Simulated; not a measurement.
# GaN: band gap against volume

GaN (space group F4̄3m, No. 216), with a = 4.496 Å. The volume was set and the cell shape and atoms relaxed; bands by Quantum ESPRESSO with PBEsol. The gap is that between the band edges, searched over the whole zone.

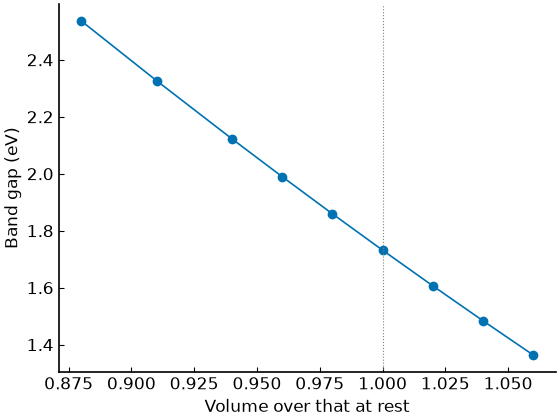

Around the cell at rest the gap narrows as the crystal expands: dE_g/d(ln V) is −6.3 eV, or 33 meV/GPa. The gap is direct, at Γ, at every volume shown. PBEsol as a rule gives gaps that are too small; their change with strain is more reliable. GaN usually takes another structure.

Unless a measurement is named, the values are calculated.

Measured cost of this study's runs, whether or not they are used above (Quantum ESPRESSO's pw.x, PBEsol, GaN, 2 atoms, cutoff 45 Ry), all on 3 MPI ranks of Intel Xeon at 2.80GHz (Skylake/Cascade Lake), shared host:

| run | k-mesh | dense mesh | runs | wall time |
| --- | --- | --- | --- | --- |
| SCF | 8×8×8 | – | 11 | 4.1 to 6 s each |
| cell relaxation | 8×8×8 | – | 1 | 13 s |
| states at fixed density | 16×16×16 | 16×16×16 | 9 | 7.1 to 17 s each |
| bands at fixed density | – | – | 18 | 3.2 to 10 s each |

Each time is that of one step. Some steps read the files of earlier runs, which need not all be listed here.

[This study's Quantum ESPRESSO runs used version 7.5.]
